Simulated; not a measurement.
# H₂: zone-centre modes as displacements

H₂, orthorhombic, space group Cmce (No. 64); a = 5.132 Å, b = 4.608 Å and c = 4.611 Å. The arrows show how the atoms move in three of the vibrations at the zone centre; half a period later all arrows turn round. Modes computed with PBEsol by linear response (a plane-wave cutoff of 420 eV and 6 × 6 × 6 k-points), at the computed lattice constants.

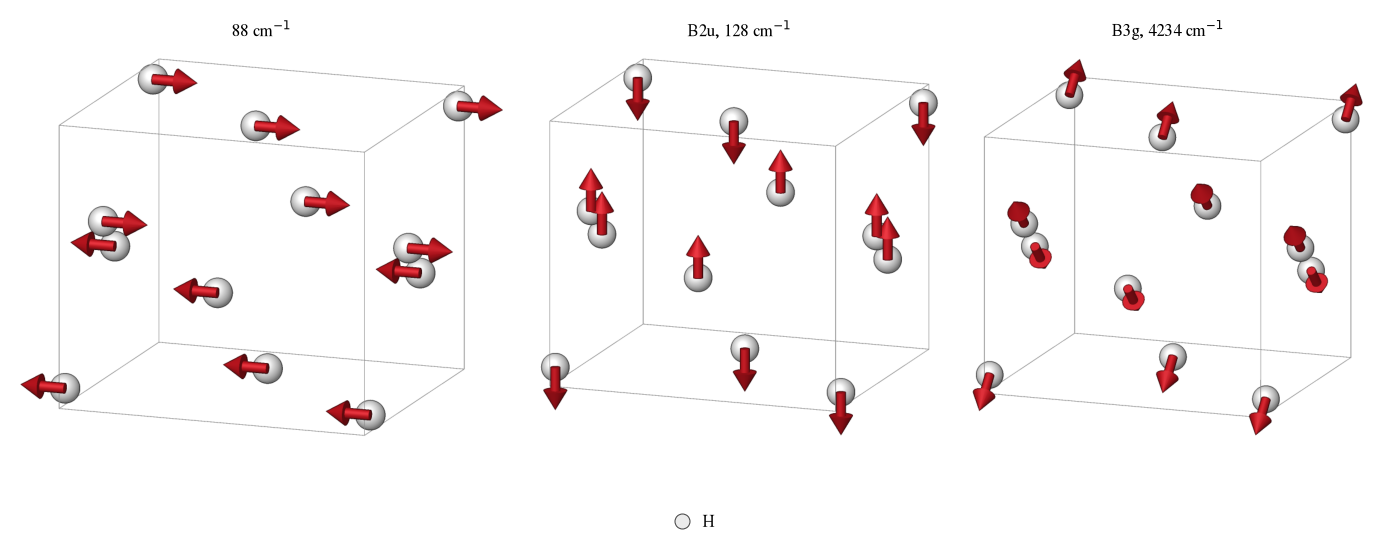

The mode at 88 cm⁻¹. It absorbs no infrared light. The B2u mode at 128 cm⁻¹. It absorbs infrared light. The B3g mode at 4234 cm⁻¹. It absorbs no infrared light.

Whether H₂ takes this structure at room conditions isn't tested here.

Run time: 6.8 s on 2 threads of Arm Neoverse V1, shared host (DFPT phonons, PBEsol, H, 4 atoms, k-mesh 6×6×6, cutoff 420 eV).
